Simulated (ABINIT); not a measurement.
# Electron bands of HfPbO₃

HfPbO₃ (space group Pm3̄m, No. 221), with a = 4.155 Å. The plot shows bands calculated in ABINIT with the LDA functional (a plane-wave cutoff of 980 eV). Dots are the computed points. Zero is the top of the valence band.

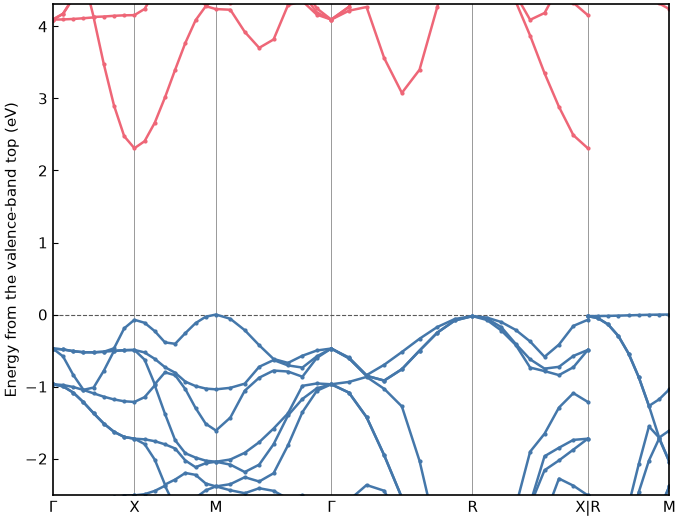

On the lines shown, the highest filled state is at M, the lowest empty one at X. The gap between them is 2.31 eV and indirect; the smallest vertical gap is 2.38 eV, at X. Gaps from LDA tend to fall short of measured ones, often by a third or more. No spin–orbit coupling is included, which for Pb and Hf changes the bands noticeably.

```
point  highest filled (eV)  lowest empty (eV)  difference (eV)
    Γ                −0.47               4.09             4.57
    X                −0.07               2.31             2.38
    M                 0.00               4.24             4.24
    R                −0.02               5.62             5.64
```

Some of these levels lie outside the frame of the plot.

Wall times in the study that this comes from, which may hold more runs than are used here (ABINIT, LDA, HfPbO3, 5 atoms, cutoff 36 Ha), all on 1 thread of Arm Neoverse V1, shared host:

| run | k-mesh | wall time |
| --- | --- | --- |
| SCF | 6×6×6 | 2 min |
| bands | – | 2.7 min |

Each time is that of one step. Some steps read the files of earlier runs, which need not all be listed here.
